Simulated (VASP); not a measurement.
# Electron bands of ZrSi₂, by element

ZrSi₂ (space group Cmcm, No. 63), with a = 3.604 Å, b = 14.331 Å and c = 3.571 Å. An r²SCAN calculation by VASP (8 × 8 × 8 k-points). The size of the dots shows how much of each state lies on each element, as shares of the weight projected on atoms.

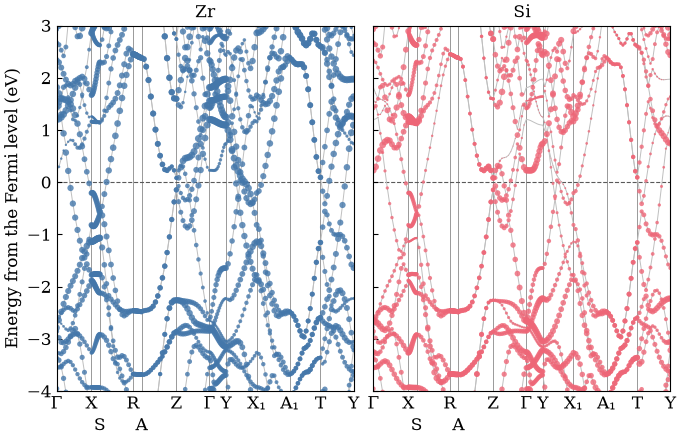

Within 0.3 eV of the Fermi level the states on these lines have 58 % of their weight on Zr and 42 % on Si.

Cost of the run (VASP, SCF and bands, r2SCAN, ZrSi2, 6 atoms, k-mesh 8×8×8, cutoff 400 eV): 10 min of wall time on 4 MPI ranks of AMD EPYC 7R43 (Zen 3), shared host.
